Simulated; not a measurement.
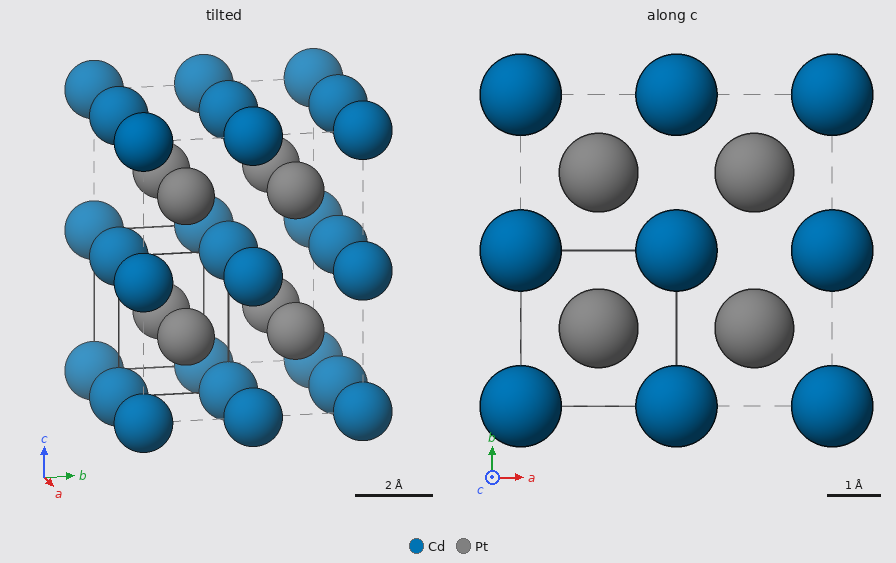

The figure gives a spheres-only picture of the atoms, viewed slightly off an axis and along the c axis. Shown are 2×2×2 repeats of the conventional unit cell, one of them outlined in solid lines.

Chemical formula CdPt. It is primitive tetragonal, space group P4/mmm (No. 123). Among the common structure types it is CuAu (L1₀) type. Content of the cell: 1 Cd, 1 Pt (Z = 1). Each Cd has eight Pt and four Cd in a cuboctahedral arrangement (about 2.8 Å to Pt, 2.9 Å to Cd). Pt is linked to eight Cd and four Pt in a cuboctahedral arrangement (about 2.8 Å to Cd, 2.9 Å to Pt).

The model was built from a structure listed in the Materials Project. Earlier steps of the study, as a rule a relaxation of our own, may have changed the cell and positions, so they can lie some per cent off the listed ones. An electronic-structure calculation with the program was run on it.

At this level of theory the run's own cell isn't at rest (compressed, at 6 GPa), so its distances can differ from those at equilibrium, the more so the softer the solid.

Cost: the r2SCAN single point with spin-orbit coupling behind this (2 atoms in its input) needed 28 s on 4 threads of Intel Xeon 6975P-C (Granite Rapids), with a peak memory of 1.3 GiB. The host was shared with other jobs. The program was a development build.
